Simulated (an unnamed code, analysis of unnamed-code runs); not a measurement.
**LiBr (Fm-3m): V_Br, q = +1**

One charge state (+1) of a vacancy in LiBr (Fm-3m), run in a cell of 90 host atoms with 1 Br taken out.

Main program and level: unnamed code; plane-wave PAW DFT, PBE; relaxation and single points of a defect supercell at fixed charge in a uniform background.

### 1. Set-up

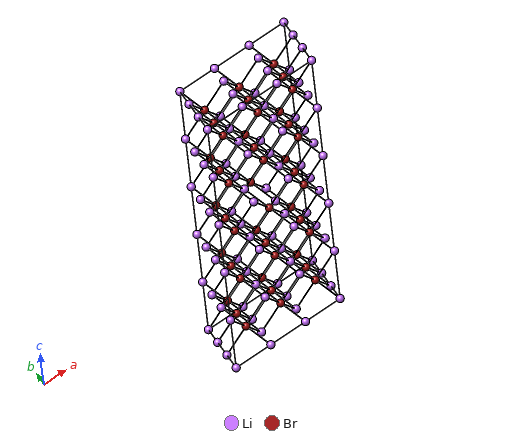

Start, viewed slightly off an axis; lithium purple, bromine red. Bonds to atoms that aren't drawn are left out. Some periodic images of atoms are drawn too.

The cell holds 89 atoms: 45 Li and 44 Br. Cell: a = 11.686 Å, b = 11.686 Å, c = 19.477 Å, α = 60.0°, β = 60.0°, γ = 60.0°. It derives from LiBr (space group Fm-3m). Nearest the centre at fractional (0.500, 0.500, 0.500): Li56 at 2.75 Å, Li76 at 2.75 Å, Li84 at 2.75 Å, Li46 at 2.75 Å, Li54 at 2.75 Å, Li74 at 2.75 Å, Br47 at 3.90 Å, Br18 at 3.90 Å. The cell carries charge +1.

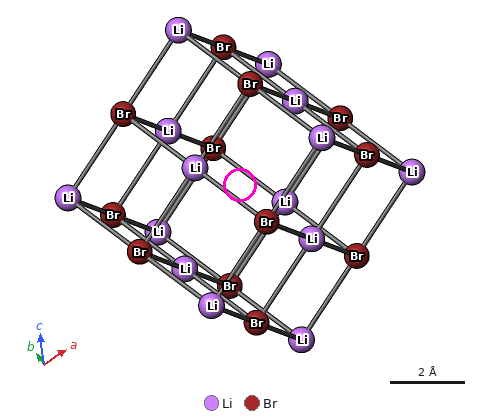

The atoms within 5 Å of the centre. A ring marks the centre wherever it is empty.

Structure file:

```xyz
89
Lattice="0.0000 8.2633 8.2633 8.2633 0.0000 8.2633 13.7722 13.7722 0.0000" Properties=species:S:1:pos:R:3 pbc="T T T"
Li    0.0000    0.0000    0.0000
Br    2.7544    2.7544    2.7544
Li    2.7544    2.7544    0.0000
Br    5.5089    5.5089    2.7544
Li    5.5089    5.5089    0.0000
Br    8.2633    8.2633    2.7544
Li    8.2633    8.2633    0.0000
Br   11.0178   11.0178    2.7544
Li   11.0178   11.0178    0.0000
Br   13.7722   13.7722    2.7544
Li    2.7544    0.0000    2.7544
Br    5.5089    2.7544    5.5089
Li    5.5089    2.7544    2.7544
Br    8.2633    5.5089    5.5089
Li    8.2633    5.5089    2.7544
Br   11.0178    8.2633    5.5089
Li   11.0178    8.2633    2.7544
Br   13.7722   11.0178    5.5089
Li   13.7722   11.0178    2.7544
Br   16.5266   13.7722    5.5089
Li    5.5089    0.0000    5.5089
Br    8.2633    2.7544    8.2633
Li    8.2633    2.7544    5.5089
Br   11.0178    5.5089    8.2633
Li   11.0178    5.5089    5.5089
Br   13.7722    8.2633    8.2633
Li   13.7722    8.2633    5.5089
Br   16.5266   11.0178    8.2633
Li   16.5266   11.0178    5.5089
Br   19.2811   13.7722    8.2633
Li    0.0000    2.7544    2.7544
Br    2.7544    5.5089    5.5089
Li    2.7544    5.5089    2.7544
Br    5.5089    8.2633    5.5089
Li    5.5089    8.2633    2.7544
Br    8.2633   11.0178    5.5089
Li    8.2633   11.0178    2.7544
Br   11.0178   13.7722    5.5089
Li   11.0178   13.7722    2.7544
Br   13.7722   16.5266    5.5089
Li    2.7544    2.7544    5.5089
Br    5.5089    5.5089    8.2633
Li    5.5089    5.5089    5.5089
Br    8.2633    8.2633    8.2633
Li    8.2633    8.2633    5.5089
Li   11.0178   11.0178    5.5089
Br   13.7722   13.7722    8.2633
Li   13.7722   13.7722    5.5089
Br   16.5266   16.5266    8.2633
Li    5.5089    2.7544    8.2633
Br    8.2633    5.5089   11.0178
Li    8.2633    5.5089    8.2633
Br   11.0178    8.2633   11.0178
Li   11.0178    8.2633    8.2633
Br   13.7722   11.0178   11.0178
Li   13.7722   11.0178    8.2633
Br   16.5266   13.7722   11.0178
Li   16.5266   13.7722    8.2633
Br   19.2811   16.5266   11.0178
Li    0.0000    5.5089    5.5089
Br    2.7544    8.2633    8.2633
Li    2.7544    8.2633    5.5089
Br    5.5089   11.0178    8.2633
Li    5.5089   11.0178    5.5089
Br    8.2633   13.7722    8.2633
Li    8.2633   13.7722    5.5089
Br   11.0178   16.5266    8.2633
Li   11.0178   16.5266    5.5089
Br   13.7722   19.2811    8.2633
Li    2.7544    5.5089    8.2633
Br    5.5089    8.2633   11.0178
Li    5.5089    8.2633    8.2633
Br    8.2633   11.0178   11.0178
Li    8.2633   11.0178    8.2633
Br   11.0178   13.7722   11.0178
Li   11.0178   13.7722    8.2633
Br   13.7722   16.5266   11.0178
Li   13.7722   16.5266    8.2633
Br   16.5266   19.2811   11.0178
Li    5.5089    5.5089   11.0178
Br    8.2633    8.2633   13.7722
Li    8.2633    8.2633   11.0178
Br   11.0178   11.0178   13.7722
Li   11.0178   11.0178   11.0178
Br   13.7722   13.7722   13.7722
Li   13.7722   13.7722   11.0178
Br   16.5266   16.5266   13.7722
Li   16.5266   16.5266   11.0178
Br   19.2811   19.2811   13.7722
```

The host's dielectric constants go in as inputs: 3.56 for the electrons alone, 12.63 with the ions, from a response run on this crystal (DFPT, PBEsol) at that run's own cell.

The cell's shortest repeat is 11.7 Å.

### 2. Relaxing the atoms, PBE

Each atom starts 0.05 Å or so off its site in a random direction: a symmetric start keeps its symmetry, and would miss off-centre moves and Jahn–Teller distortions. Forces are taken at the zone centre alone. The cell holds 1 electron fewer than the neutral one, with a uniform background that keeps it neutral on the whole.

The input, qp1.relax_smeared/input.yaml:

```yaml
crystal:
  lattice:
    - [0.0, 2.75444022, 2.75444022]
    - [2.75444022, 0.0, 2.75444022]
    - [2.75444022, 2.75444022, 0.0]
  atoms:
    - { symbol: Li, position: [0.0, 0.0, 0.0] }
    - { symbol: Br, position: [0.5, 0.5, 0.5] }
  supercell: [3, 3, 5]
  defects: [{ vacancy: 45 }]
total_charge: 1
basis:
  ecutwfc: 420
  xc_grid: 2
hamiltonian:
  xc: pbe
kpoints:
  mp_grid: { grid: [1, 1, 1] }
scf:
  occupations: { method: fermi_dirac, width: 0.01 }
  max_iter: 80
output:
  forces: true
  charged_corrections: { epsilon: 3.56, static_epsilon: 12.63 }
relax:
  f_tol: 0.01
  max_steps: 80
  random_displacement: { amplitude: 0.05, seed: 7 }
checkpoint:
  write: "../qp1.relax_smeared.run"
  compress: false
  write_wavefunctions: true
  write_every: 100000
```

Launch:

```sh
$ dft run input.yaml --threads 4 --pin off --max-ram 7536MiB --backend cpu --events-out ev --progress --plain --runs-dir out
```

Numbers of over 12 decimals in the logs are rounded to 6 here.

What it wrote:

```text
[... repeated set-up lines and file paths are left out, and long positions are rounded to six places ...]
Engine: dft, x86_64-unknown-linux-gnu
Pseudopotentials: kind: paw
Pseudopotential: Li, paw, valence charge 3, recommended cutoff 420 eV (normal), Li.paw
Pseudopotential: Br, paw, valence charge 7, recommended cutoff 420 eV (normal), Br.paw
Functional definition: PBE
  parameter kappa = 0.804
  parameter beta = 0.066725
  exchange = pbe_x(kappa = kappa, mu = beta*pi^2/3)
  correlation = pbe_c(beta = beta)
Crystal: 89 atoms, lattice volume = 1880.800 Å³
Basis set: ecut = 420 eV, 36763 PW (Γ), exchange–correlation on 160×160×270 points (8 copies of the dense FFT grid, shifted against one another)
Bands: 310, of which v1, the nominal top of the filled ones, is band 221 counted from 1 (220 counted from 0)
Symmetry: 1 space group operations
k-points: 1
Non-local potential: Li, projectors of the file, l = 0: 3, l = 1: 2, l = 2: 1
Non-local potential: Br, projectors of the file, l = 0: 2, l = 1: 2, l = 2: 2
PAW form: soft (Blöchl's): semilocal exchange-correlation on the pseudo side does not see the compensation charge
PAW one-centre angular grid: Li, 110 points (default); XC on 64 Gauss nodes
PAW one-centre angular grid: Br, 110 points (default); XC on 64 Gauss nodes
Initial density: superposition of atomic densities (neutral atoms scaled as one to the charged cell's electrons: chi_scale 0, normalization atom), corrected by the library's trained network
Initial wavefunctions: pseudopotential atomic-orbital guess
Functional: x = pbe(κ = 0.804, μ = 0.219515), c = pbe(β = 0.066725)
SCF iter   1: F=—  HF=-131809.545390 eV  |F-HF|=—  |Δ(HF+E_count)|=         —  Δρ=1.77e-3  dr2=2.25e-1  ethr=1.77e-3  ⟨swp⟩=7.0  Hψ=1442  notcnv=0  defer=59
preconditioner: auto → Resta (q_TF=auto, 2.143 Å⁻¹)  ε∞=2.9  [insulator: Δε(μ)=3.170 eV  Ē_g=11.720 eV  σ=0.010 eV  W_gap=1.00  n_scr=304 (ndim 8)  ℏωp=16.1 eV  f_vac=0.005  D(μ)=0.00/eV (n_scr^D=0)  ε∞_Penn≈2.9]
SCF iter   2: F=—  HF=-131809.497243 eV  |F-HF|=—  |Δ(HF+E_count)|=   4.81e-2  Δρ=8.52e-4  dr2=5.35e-2  ethr=5.10e-5  ⟨swp⟩=3.0  Hψ=543  notcnv=0  defer=83
SCF iter   3: F=—  HF=-131809.496639 eV  |F-HF|=—  |Δ(HF+E_count)|=   6.04e-4  Δρ=3.26e-4  dr2=8.71e-3  ethr=1.21e-5  ⟨swp⟩=5.0  Hψ=375  notcnv=0  defer=83
SCF iter   4: F=—  HF=-131809.504282 eV  |F-HF|=—  |Δ(HF+E_count)|=   7.64e-3  Δρ=9.51e-5  dr2=3.75e-4  ethr=1.97e-6  ⟨swp⟩=4.0  Hψ=421  notcnv=0  defer=83
SCF iter   5: F=—  HF=-131809.506663 eV  |F-HF|=—  |Δ(HF+E_count)|=   2.38e-3  Δρ=2.52e-5  dr2=3.56e-5  ethr=8.50e-8  ⟨swp⟩=4.0  Hψ=494  notcnv=0  defer=83
SCF iter   6: F=—  HF=-131809.506756 eV  |F-HF|=—  |Δ(HF+E_count)|=   9.35e-5  Δρ=8.09e-6  dr2=2.66e-6  ethr=8.06e-9  ⟨swp⟩=2.0  Hψ=409  notcnv=0  defer=83
SCF iter   7: F=-131809.506760 eV  HF=-131809.506760 eV  |F-HF|=1.02e-7  |Δ(HF+E_count)|=   4.11e-6  Δρ=1.96e-6  dr2=1.71e-7  ethr=5.66e-10  ⟨swp⟩=5.0  Hψ=889  notcnv=0
SCF 1 converged in 7 iterations: F = -131809.506760 eV  dr2 = 1.71e-7
  greatest PAW one-centre occupation: 1.000 electrons in one spin orbital (limit 2), on the Li atom at site 53 (counted from 0), in its partial waves of l = 0
relax step   1: F+E_penalty+E_count = -131809.50676037 eV  Δ(F+E_penalty+E_count) = +0.000e0 eV  max|allowed force component| = 6.926e-1 eV/Å  Δτ_max = 0.0000 Å  (7 SCF iters, dr2 threshold 2.50e-6 eV, accepted)
[... the SCF cycles and remarks between the steps are left out from here to the last step ...]
relax step   2: F+E_penalty+E_count = -131810.36255589 eV  Δ(F+E_penalty+E_count) = -8.558e-1 eV  max|allowed force component| = 1.999e-1 eV/Å  Δτ_max = 0.1949 Å  (5 SCF iters, dr2 threshold 3.00e-5 eV, accepted)
relax step   3: F+E_penalty+E_count = -131810.48680054 eV  Δ(F+E_penalty+E_count) = -1.242e-1 eV  max|allowed force component| = 9.547e-2 eV/Å  Δτ_max = 0.2000 Å  (6 SCF iters, dr2 threshold 2.50e-6 eV, accepted)
relax step   4: F+E_penalty+E_count = -131810.50578274 eV  Δ(F+E_penalty+E_count) = -1.898e-2 eV  max|allowed force component| = 2.133e-2 eV/Å  Δτ_max = 0.0709 Å  (6 SCF iters, dr2 threshold 7.59e-7 eV, accepted)
SCF iter   1: F=—  HF=-131810.507659 eV  |F-HF|=—  |Δ(HF+E_count)|=         —  Δρ=5.06e-4  dr2=3.16e-3  ethr=9.28e-6  ⟨swp⟩=6.0  Hψ=781  notcnv=0  defer=80
SCF iter   2: F=—  HF=-131810.508032 eV  |F-HF|=—  |Δ(HF+E_count)|=   3.73e-4  Δρ=2.71e-4  dr2=7.97e-4  ethr=7.16e-7  ⟨swp⟩=1.0  Hψ=357  notcnv=0  defer=80
SCF iter   3: F=—  HF=-131810.508218 eV  |F-HF|=—  |Δ(HF+E_count)|=   1.87e-4  Δρ=3.22e-5  dr2=2.07e-5  ethr=1.80e-7  ⟨swp⟩=2.0  Hψ=289  notcnv=0  defer=80
SCF iter   4: F=—  HF=-131810.509472 eV  |F-HF|=—  |Δ(HF+E_count)|=   1.25e-3  Δρ=7.18e-6  dr2=1.04e-6  ethr=4.69e-9  ⟨swp⟩=2.0  Hψ=451  notcnv=0  defer=80
SCF iter   5: F=-131810.509473 eV  HF=-131810.509473 eV  |F-HF|=2.90e-8  |Δ(HF+E_count)|=   1.04e-6  Δρ=1.79e-6  dr2=8.26e-8  ethr=2.26e-11  ⟨swp⟩=4.0  Hψ=888  notcnv=0
SCF 5 converged in 5 iterations: F = -131810.509473 eV  dr2 = 8.26e-8
relax step   5: F+E_penalty+E_count = -131810.50947280 eV  Δ(F+E_penalty+E_count) = -3.690e-3 eV  max|allowed force component| = 3.069e-3 eV/Å  Δτ_max = 0.0138 Å  (5 SCF iters, accepted)
NSCF: frozen V_eff on 1 k-points
the band table was solved once a step of the walk had ended and its energy, with any forces and stress, was formed, with the checks that follow a solve (1561 applications of the Hamiltonian). They found nothing against the state; [...]
SCF converged after 5 iterations
Free energy (F): -131810.509473 eV
Harris-Foulkes:  -131810.509473 eV  (|F-HF|=2.90e-8)
Internal energy: -131810.509473 eV  (E = F + TS)
E sigma→0 (E₀):  -131810.509473 eV
Fermi energy:    4.187428 eV
--- Per-component energies (eV) ---
  E_band       = -4638.977157
  E_kinetic    = 6866.835840
  E_local      = -14416.170002  (includes V_loc(G=0)·N_el)
  E_nonlocal   = 1597.644813
  E_hartree    = 3804.044355
  E_xc         = -12146.913248
  E_vxc        = -5212.343761  (∫ρ·V_xc dr)
  E_paw        = -99795.659817  (= ΣΔE_a)
  E_vpaw       = -1083.039233  (= ΣTr[D̂ρ^β])
  E_aug_tail   = 0.000239  (compensation charges beyond the density's cutoff)
  E_ewald      = -17720.291654
  E_smearing   = -0.000000  (= −TS)
  E_closure    = -0.000000  (closes the sum)
  E_deformation_potential = 10.375155  (in the stress; not in F)
  Σ components = -131810.509473   (vs F -131810.509473, Δ=0.00e0)
--- Forces (eV/Å), atoms counted from 1 ---
  atom   1  Li     0.00028144     0.00011262     0.00010077
  atom   2  Br    -0.00151577    -0.00161344     0.00199766
  [... 15 atoms left out ...]
  atom  18  Br     0.00301545     0.00136997    -0.00300115
  [... 7 atoms left out ...]
  atom  26  Br     0.00043850     0.00050139    -0.00016170
  [... 19 atoms left out ...]
  atom  46  Li    -0.00001059     0.00006573     0.00083974
  atom  47  Br     0.00296964     0.00303991    -0.00150039
  [... 6 atoms left out ...]
  atom  54  Li    -0.00073492     0.00106934    -0.00009678
  atom  55  Br     0.00042497     0.00021579    -0.00062579
  atom  56  Li    -0.00172675     0.00037827     0.00020659
  [... 17 atoms left out ...]
  atom  74  Li     0.00157055    -0.00042236     0.00042924
  [... 1 atom left out ...]
  atom  76  Li     0.00073680    -0.00174979    -0.00013763
  [... 7 atoms left out ...]
  atom  84  Li     0.00008814    -0.00011063    -0.00138082
  [... 5 atoms left out ...]
  max |Σ_I F_I| component: 1.65e-5 eV/Å
--- Charged-cell corrections in eV (Makov–Payne, q = +1.000 e, ε = 12.630) ---
  F (periodic)     = -131810.509473  (uncorrected; the corrections below are reported, never added to it)
  E_corr1          = +0.125276  (monopole, q²α_M/2εL)
  F Makov-Payne    = -131810.384197  (F + E_corr1; no measured alignment; for a localised charge, not one spread in a band: unchecked)
  no potential alignment in this run, which stands beside a crystal: run the host's input off dft write-host-input, and read the two finished runs by dft place-levels (neither reads a slab, a wire or a sheet, whose cell leaves a vacuum)
--- Band table (eV) ---
  k-point 0: bands = ["-42.5708", "-42.5703", "-42.5695", "-42.5693", [... 302 left out ...] "10.5701", "10.5794", "10.6169", "10.6216"]
--- Relaxed structure (5 steps of the walk, 5 accepted, 0 SCFs on fresh bases) ---
  F+E_penalty+E_count = -131810.50947280 eV   max|allowed force component| = 3.069e-3 eV/Å
  atoms:
    - { symbol: Li, position: [-0.000418, 0.000331, 5.754204199335389e-5] }
    - { symbol: Br, position: [0.167764, 0.168503, 0.097959] }
    [... 15 atoms left out ...]
    - { symbol: Br, position: [0.174721, 0.501156, 0.694097] }
    [... 7 atoms left out ...]
    - { symbol: Br, position: [0.171821, 0.828094, 0.500029] }
    [... 19 atoms left out ...]
    - { symbol: Li, position: [0.313819, 0.314586, 0.612510] }
    - { symbol: Br, position: [0.500181, 0.500927, 0.694539] }
    [... 6 atoms left out ...]
    - { symbol: Li, position: [0.315412, 0.686232, 0.387594] }
    - { symbol: Br, position: [0.499552, 0.828051, 0.500099] }
    - { symbol: Li, position: [0.313746, 0.684485, 0.612491] }
    [... 17 atoms left out ...]
    - { symbol: Li, position: [0.685405, 0.316138, 0.387599] }
    [... 1 atom left out ...]
    - { symbol: Li, position: [0.683790, 0.314503, 0.612459] }
    [... 7 atoms left out ...]
    - { symbol: Li, position: [0.685372, 0.686150, 0.387541] }
    [... 5 atoms left out ...]
```

Elapsed: 32 s, on 4 threads of Intel Xeon Platinum 8488C (Sapphire Rapids), shared host; peak memory 2.2 GiB.

Step by step:

```csv
step,energy less that of the first step (eV),largest force component (eV/Å)
1,0.0000,0.6926
2,-0.8558,0.1999
3,-0.9800,0.0955
4,-0.9990,0.0213
5,-1.0027,0.0031
```

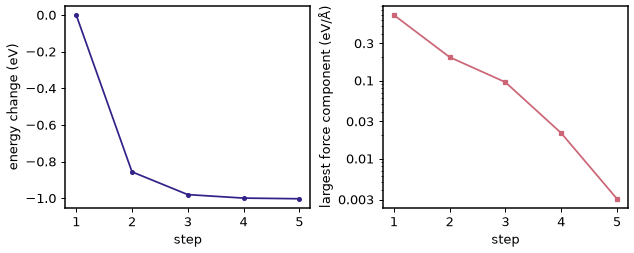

Energy and largest force along the relaxation.

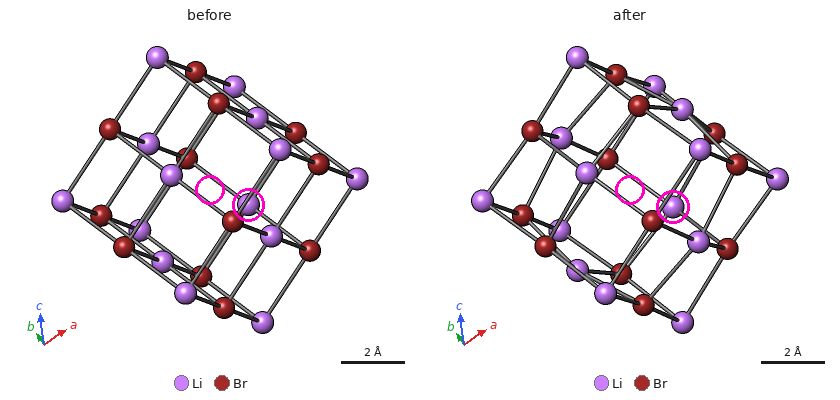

Before and after: the atoms that start within 5 Å of the centre. Li84, which moves most, is ringed if it is among them. A ring with no atom in it marks the empty centre.

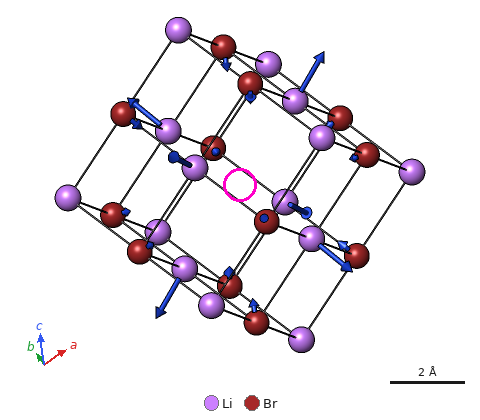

Displacements in the relaxation from the typed sites near the centre, exaggerated, the mean shift taken out; the longest in the cell stands for 0.32 Å. A ring marks the centre wherever it is empty.

The atoms that moved most (Å, from the sites as typed, ahead of the random displacement, the mean shift of all atoms taken out):

```csv
atom,dx,dy,dz,length
Li84,-0.014,-0.014,0.316,0.317
Li74,-0.316,-0.013,0.013,0.317
Li54,-0.013,-0.316,0.014,0.317
Li76,0.013,0.316,-0.013,0.316
Li56,0.316,0.013,-0.014,0.316
Li46,0.014,0.014,-0.316,0.316
Li3,-0.071,-0.070,0.074,0.124
Li9,0.070,0.070,-0.074,0.124
```

The largest force component ends at 0.0031 eV/Å, within the tolerance of 0.01 eV/Å. The energy fell by 1.00 eV, counted from the randomly displaced start.

Neighbours of the ideal centre at the end:

```csv
atom,distance (Å)
Li74,3.067
Li76,3.068
Li84,3.070
Li46,3.071
Li54,3.073
Li56,3.074
Br73,3.786
Br38,3.787
Br53,3.790
Br18,3.791
Br44,3.795
Br47,3.795
Br65,3.826
Br75,3.828
Br36,3.828
Br55,3.832
```

[end of part 1 of 2]

[Logs are printed without paths, hosts, clocks, repeated set-up lines and the standing remarks that a program may print on its own settings, such as how far it seeks lower states.]

[Hosts, paths, dates, database ids (printed as entryN), source tags and the programs' standing remarks are cut or masked in the printed files.]

[A defect's name tells the site on which it was built; relaxed atoms can leave that site.]

[For some hosts the program warned that the k-mesh of the response run may be too coarse for force constants and the static dielectric constant; such warnings are not shown here.]
